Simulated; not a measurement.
**ScGePd: single-point calculation**

The run: single-point calculation of ScGePd (P-62m, 9 atoms in the cell). Method and program: DFT PBEsol, scalar-relativistic, plane waves, PAW, no spin polarisation.

The structure derives from a Materials Project entry. It belongs to a series of runs on one base structure; here: the database's cell and atoms.

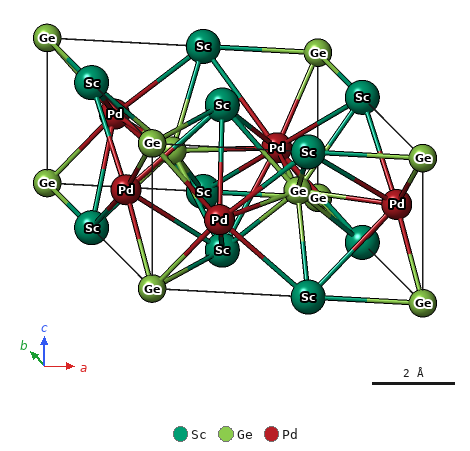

Fig. 1: The structure as given in the input (ball-and-stick view of the cell of the calculation, seen at an oblique angle). An atom can appear more than once, as a periodic image.

### Input file
```yaml
crystal:
  lattice:
    - [6.7288776322, 0.0, 0.0]
    - [-3.3644388161, 5.8273789684, 0.0]
    - [0.0, 0.0, 3.9378605]
  atoms:
    - { symbol: Sc, position: [0.0, 0.57661535, 0.0] }
    - { symbol: Sc, position: [0.42338465, 0.42338465, 0.0] }
    - { symbol: Sc, position: [0.57661535, 0.0, 0.0] }
    - { symbol: Ge, position: [0.33333333, 0.66666667, 0.5] }
    - { symbol: Ge, position: [0.66666667, 0.33333333, 0.5] }
    - { symbol: Ge, position: [0.0, 0.0, 0.0] }
    - { symbol: Pd, position: [0.0, 0.24876972, 0.5] }
    - { symbol: Pd, position: [0.75123028, 0.75123028, 0.5] }
    - { symbol: Pd, position: [0.24876972, 0.0, 0.5] }
basis:
  ecutwfc: 420
kpoints:
  mp_grid: { grid: [6, 6, 10] }
hamiltonian:
  xc: pbesol
scf:
  occupations: { method: gaussian, width: 0.1 }
output:
  forces: true
  stress: true
  eigenvalues: true
  populations: true
```

Machine: 2 threads of Intel Xeon (Granite Rapids), 32 GiB of memory available, shared host.

Run as:
```bash
dft run input.yaml --threads 2 --pin off --max-ram 5120MiB --backend cpu --events-out ev --progress --plain --runs-dir out
```

### The program's output
```
Engine: dft, x86_64-unknown-linux-gnu
Pseudopotentials: kind: paw
Pseudopotential: Sc, paw, valence charge 11, recommended cutoff 420 eV (normal), Sc.paw
Pseudopotential: Ge, paw, valence charge 14, recommended cutoff 420 eV (normal), Ge.paw
Pseudopotential: Pd, paw, valence charge 18, recommended cutoff 420 eV (normal), Pd.paw
Functional definition: PBEsol
  exchange = pbesol_x
  correlation = pbesol_c
Crystal: 9 atoms, lattice volume = 154.410 Å³
Basis set: ecut = 420 eV, 3025 PW (Γ), exchange–correlation on 90×90×54 points (8 copies of the dense FFT grid, shifted against one another)
Bands: 78, of which v1, the nominal top of the filled ones, is band 65 counted from 1 (64 counted from 0)
Symmetry: 12 space group operations
Space group: P-62m (ITA 189), of the structure as read, at distance tolerance 5.4e-5 Å
k-points: 42 of 360 (time reversal used)
Non-local potential: Sc, projectors of the file, l = 0: 3, l = 1: 2, l = 2: 3, l = 3: 1
Non-local potential: Ge, projectors of the file, l = 0: 2, l = 1: 2, l = 2: 3, l = 3: 1
Non-local potential: Pd, projectors of the file, l = 0: 2, l = 1: 2, l = 2: 2, l = 3: 1
PAW form: soft (Blöchl's): semilocal exchange-correlation on the pseudo side does not see the compensation charge
PAW frozen core: Sc, regenerated for the run's functional, and the local potential with it (the file was generated under x = pbe(κ = 0.804, μ = 0.2195149727645171), c = pbe(β = 0.06672455060314922))
PAW frozen core: Ge, regenerated for the run's functional, and the local potential with it (the file was generated under x = pbe(κ = 0.804, μ = 0.2195149727645171), c = pbe(β = 0.06672455060314922))
PAW frozen core: Pd, regenerated for the run's functional, and the local potential with it (the file was generated under x = pbe(κ = 0.804, μ = 0.2195149727645171), c = pbe(β = 0.06672455060314922))
PAW one-centre angular grid: Sc, 590 points (default); XC on 64 Gauss nodes
PAW one-centre angular grid: Ge, 590 points (default); XC on 64 Gauss nodes
PAW one-centre angular grid: Pd, 590 points (default); XC on 64 Gauss nodes
Initial density: superposition of atomic densities (neutral atoms: chi_scale 0, normalization atom), corrected by the library's trained network
Initial wavefunctions: pseudopotential atomic-orbital guess
Functional: x = pbesol(κ = 0.804, μ = 0.12345679012345678), c = pbesol(β = 0.046)
SCF iter   1: F=—  HF=-39823.505620 eV  |F-HF|=—  |Δ(HF+E_count)|=         —  Δρ=8.69e-3  dr2=1.38e-1  ethr=1.77e-3  ⟨swp⟩=5.6  Hψ=11063  notcnv=0
preconditioner: auto → Kerker (q_TF=auto, 2.648 Å⁻¹)  [metal: Δε(μ)=0.003 eV  Ē_g=16.475 eV  σ=0.100 eV  W_gap=0.02  n_scr=44 (ndim 8)  ℏωp=29.7 eV  f_vac=0.000  D(μ)=4.56/eV (n_scr^D=32)]
SCF iter   2: F=—  HF=-39823.483421 eV  |F-HF|=—  |Δ(HF+E_count)|=   2.22e-2  Δρ=3.14e-3  dr2=2.12e-2  ethr=1.07e-4  ⟨swp⟩=2.1  Hψ=5825  notcnv=0  defer=7
SCF iter   3: F=—  HF=-39823.479649 eV  |F-HF|=—  |Δ(HF+E_count)|=   3.77e-3  Δρ=9.18e-4  dr2=2.74e-3  ethr=1.64e-5  ⟨swp⟩=2.0  Hψ=3854  notcnv=0  defer=7
SCF iter   4: F=—  HF=-39823.479170 eV  |F-HF|=—  |Δ(HF+E_count)|=   4.80e-4  Δρ=2.86e-4  dr2=3.23e-4  ethr=2.12e-6  ⟨swp⟩=2.0  Hψ=4724  notcnv=0  defer=7
SCF iter   5: F=—  HF=-39823.479053 eV  |F-HF|=—  |Δ(HF+E_count)|=   1.17e-4  Δρ=1.46e-4  dr2=5.85e-5  ethr=2.50e-7  ⟨swp⟩=2.0  Hψ=4735  notcnv=0  defer=7
SCF iter   6: F=—  HF=-39823.478903 eV  |F-HF|=—  |Δ(HF+E_count)|=   1.50e-4  Δρ=3.64e-5  dr2=3.15e-6  ethr=4.53e-8  ⟨swp⟩=2.0  Hψ=4076  notcnv=0  defer=7
SCF iter   7: F=—  HF=-39823.478902 eV  |F-HF|=—  |Δ(HF+E_count)|=   4.35e-7  Δρ=8.24e-6  dr2=1.56e-7  ethr=2.45e-9  ⟨swp⟩=2.0  Hψ=4093  notcnv=0  defer=7
SCF iter   8: F=-39823.478902 eV  HF=-39823.478902 eV  |F-HF|=4.52e-9  |Δ(HF+E_count)|=   2.83e-8  Δρ=2.00e-6  dr2=7.01e-9  ethr=7.75e-11  ⟨swp⟩=8.0  Hψ=11773  notcnv=0
SCF 1 converged in 8 iterations: F = -39823.478902 eV  dr2 = 7.01e-9
  greatest PAW one-centre occupation: 0.999 electrons in one spin orbital (limit 2), on the Pd atom at site 6 (counted from 0), in its partial waves of l = 0
```

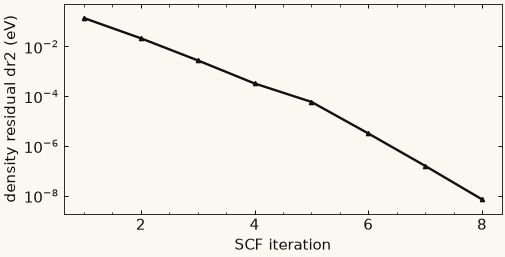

Fig. 2: Convergence of the self-consistent field: density residual dr2 against the SCF iteration. The residual falls at every step.

```
SCF converged after 8 iterations
Free energy (F): -39823.478902 eV
Harris-Foulkes:  -39823.478902 eV  (|F-HF|=4.52e-9)
Internal energy: -39823.455944 eV  (E = F + TS)
E sigma→0 (E₀):  -39823.467423 eV
Entropy (-TS):   -0.022959 eV (-2.551 meV/atom)
Fermi energy:    14.406074 eV
--- Per-component energies (eV) ---
  E_band       = -1272.364160
  E_kinetic    = 2664.395872
  E_local      = -15320.296376  (includes V_loc(G=0)·N_el)
  E_nonlocal   = 2164.319183
  E_hartree    = 6359.647280
  E_xc         = -1045.482138
  E_vxc        = -1223.403040  (∫ρ·V_xc dr)
  E_paw        = -19787.498225  (= ΣΔE_a)
  E_vpaw       = -2276.669102  (= ΣTr[D̂ρ^β])
  E_aug_tail   = 0.001459  (compensation charges beyond the density's cutoff)
  E_ewald      = -14862.591455
  E_core_change = 4.048456  (= ΣΔE_core)
  E_smearing   = -0.022959  (= −TS)
  E_closure    = -0.000000  (closes the sum)
  Σ components = -39823.478902   (vs F -39823.478902, Δ=0.00e0)
--- Forces (eV/Å), atoms counted from 1 ---
  atom   1  Sc    -0.01235560     0.02140052     0.00000000
  atom   2  Sc    -0.01235560    -0.02140052     0.00000000
  atom   3  Sc     0.02471119     0.00000000    -0.00000000
  atom   4  Ge    -0.00000000    -0.00000000     0.00000000
  atom   5  Ge    -0.00000000     0.00000000     0.00000000
  atom   6  Ge    -0.00000000    -0.00000000    -0.00000000
  atom   7  Pd     0.02081497    -0.03605258    -0.00000000
  atom   8  Pd     0.02081497     0.03605258     0.00000000
  atom   9  Pd    -0.04162994     0.00000000    -0.00000000
  max |Σ_I F_I| component: 2.14e-17 eV/Å
--- Stress (GPa, compression-positive) ---
       -3.688472       0.000000       0.000000
       -0.000000      -3.688472      -0.000000
        0.000000      -0.000000      -3.026204
  P = ⅓ Tr σ = -3.4677 GPa (-34.677 kbar)
--- Band table (eV; the first three rows and the last of 42) ---
  k-point 0: bands = ["-70.3931", "-70.3863", "-70.3863", "-36.2532", "-36.1850", "-36.1850", "-36.1173", "-36.1080", "-36.1080", "-36.0998", "-36.0998", "-36.0763", "-34.9302", "-34.9152", "-34.9152", "-13.7076", "-13.7075", "-13.7075", "-13.6757", "-13.6609", "-13.6609", "-13.6527", "-13.5581", "-13.5581", "-9.9790", "-9.9790", "-9.9751", "-9.9751", "-9.9697", "-9.4670", "-9.4670", "-9.4613", "-9.4613", "-9.4291", "-9.4291", "-9.4197", "-9.4197", "-9.4126", "-9.4047", "3.9050", "5.3843", "6.0174", "9.4761", "9.5534", "9.5534", "9.9203", "9.9203", "10.0838", "10.6313", "10.6313", "11.0065", "11.0548", "11.0548", "11.2846", "11.2846", "11.4066", "11.4273", "11.4273", "12.4626", "12.4626", "13.0439", "14.0137", "14.1062", "14.4787", "15.0361", "15.0361", "15.6212", "15.6212", "15.7992", "15.7992", "16.3163", "16.8664", "16.8664", "16.9253", "16.9987", "17.7042", "17.7042", "17.9658"]
  k-point 1: bands = ["-70.3931", "-70.3863", "-70.3863", "-36.2531", "-36.1849", "-36.1849", "-36.1177", "-36.1083", "-36.1083", "-36.0998", "-36.0998", "-36.0763", "-34.9298", "-34.9151", "-34.9151", "-13.7072", "-13.7072", "-13.7065", "-13.6801", "-13.6641", "-13.6641", "-13.6525", "-13.5580", "-13.5580", "-9.9790", "-9.9790", "-9.9752", "-9.9752", "-9.9690", "-9.4667", "-9.4667", "-9.4615", "-9.4615", "-9.4282", "-9.4282", "-9.4207", "-9.4207", "-9.4119", "-9.4044", "3.9897", "5.4151", "6.0180", "9.4493", "9.6207", "9.6207", "9.9624", "9.9624", "10.0837", "10.6618", "10.6618", "10.9837", "10.9915", "10.9915", "11.2686", "11.2686", "11.4016", "11.4205", "11.4205", "12.5508", "12.5508", "13.0449", "13.3815", "13.9204", "14.9766", "15.0696", "15.0696", "15.3879", "15.3879", "15.9787", "15.9787", "16.2799", "16.5031", "16.7510", "16.7510", "17.0899", "17.4500", "17.7841", "17.7841"]
  k-point 2: bands = ["-70.3931", "-70.3863", "-70.3863", "-36.2528", "-36.1846", "-36.1846", "-36.1190", "-36.1089", "-36.1089", "-36.0997", "-36.0997", "-36.0763", "-34.9289", "-34.9150", "-34.9150", "-13.7064", "-13.7064", "-13.7037", "-13.6918", "-13.6724", "-13.6724", "-13.6519", "-13.5579", "-13.5579", "-9.9788", "-9.9788", "-9.9755", "-9.9755", "-9.9672", "-9.4659", "-9.4659", "-9.4620", "-9.4620", "-9.4257", "-9.4257", "-9.4232", "-9.4232", "-9.4099", "-9.4035", "4.2321", "5.4918", "6.0196", "9.3764", "9.7848", "9.7848", "10.0465", "10.0465", "10.0650", "10.7760", "10.7760", "10.9072", "10.9072", "10.9243", "11.2191", "11.2191", "11.3889", "11.4023", "11.4023", "12.4639", "12.7670", "12.7670", "13.0480", "13.6990", "14.7806", "14.7806", "14.8995", "15.4203", "15.4203", "15.8326", "16.1276", "16.1276", "16.4980", "16.4980", "16.5872", "17.3123", "17.4203", "17.9467", "17.9467"]
  k-point 41: bands = ["-70.3930", "-70.3862", "-70.3862", "-36.2519", "-36.1840", "-36.1840", "-36.1209", "-36.1114", "-36.1114", "-36.0997", "-36.0997", "-36.0758", "-34.9207", "-34.9207", "-34.9142", "-13.7076", "-13.7076", "-13.6949", "-13.6939", "-13.6888", "-13.6888", "-13.6155", "-13.6155", "-13.5701", "-9.9779", "-9.9779", "-9.9764", "-9.9764", "-9.9622", "-9.4647", "-9.4633", "-9.4633", "-9.4618", "-9.4295", "-9.4249", "-9.4249", "-9.4201", "-9.4029", "-9.4029", "5.2825", "5.8224", "5.8224", "8.4721", "9.6116", "9.6116", "10.1154", "10.1788", "10.1788", "10.7586", "10.7586", "11.0420", "11.2548", "11.4396", "11.4396", "11.4543", "11.4664", "11.9088", "11.9088", "11.9963", "11.9963", "12.7130", "12.7130", "13.1049", "13.1049", "13.1287", "14.6548", "16.0628", "16.1928", "16.3111", "16.3111", "16.5852", "16.5852", "17.0908", "17.0908", "17.2629", "17.7996", "18.3430", "18.3430"]
--- Löwdin populations: 9 sites ---
  site symbol       q [e]
     0     Sc     10.4537
     1     Sc     10.4537
     2     Sc     10.4537
     3     Ge     15.0033
     4     Ge     15.0033
     5     Ge     15.1096
     6     Pd     17.2335
     7     Pd     17.2335
     8     Pd     17.2335
  spilling = 0.006374 (of n_electrons = 129.000000)
```

### File populations.tsv
```
# site	symbol	l	j	q
# orbitals = lowdin
# n_electrons = 129.000000
# spilling = 0.006374
0	Sc	0_3S	-	1.963420
0	Sc	0_4S	-	0.553978
0	Sc	1_3P	-	5.990627
0	Sc	2_3D	-	1.945693
1	Sc	0_3S	-	1.963420
1	Sc	0_4S	-	0.553978
1	Sc	1_3P	-	5.990627
1	Sc	2_3D	-	1.945693
2	Sc	0_3S	-	1.963420
2	Sc	0_4S	-	0.553978
2	Sc	1_3P	-	5.990627
2	Sc	2_3D	-	1.945693
3	Ge	0_4S	-	1.492771
3	Ge	1_4P	-	3.513839
3	Ge	2_3D	-	9.996740
4	Ge	0_4S	-	1.492771
4	Ge	1_4P	-	3.513839
4	Ge	2_3D	-	9.996740
5	Ge	0_4S	-	1.598866
5	Ge	1_4P	-	3.512390
5	Ge	2_3D	-	9.998307
6	Pd	0_4S	-	1.994216
6	Pd	1_4P	-	5.992183
6	Pd	2_4D	-	9.247054
7	Pd	0_4S	-	1.994216
7	Pd	1_4P	-	5.992183
7	Pd	2_4D	-	9.247054
8	Pd	0_4S	-	1.994216
8	Pd	1_4P	-	5.992183
8	Pd	2_4D	-	9.247054
```

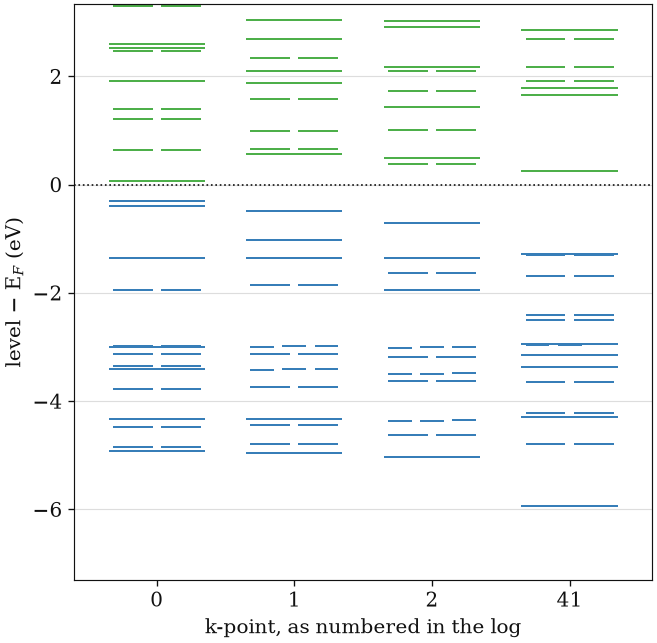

Fig. 3: Kohn–Sham levels near the Fermi level (dotted) at the few k-points that the log prints; levels within 0.02 eV of each other stand side by side. The system is metallic on the full mesh.

### Results in brief

```json
{"quantity": "outcome", "value": "converged"}
{"quantity": "space group (tolerance 0.01 Å)", "value": "P-62m (189)"}
{"quantity": "electrons treated", "value": "129"}
{"quantity": "free energy", "value": "−39823.4789 eV"}
{"quantity": "Fermi energy", "value": "14.406 eV"}
{"quantity": "gap on the k-point mesh", "value": "none (metallic)"}
{"quantity": "pressure", "value": "−3.47 GPa"}
{"quantity": "largest force (length of the vector)", "value": "0.042 eV/Å"}
{"quantity": "wall time", "value": "16 s (CPU time 31 s)"}
{"quantity": "peak memory", "value": "0.73 GiB"}
```
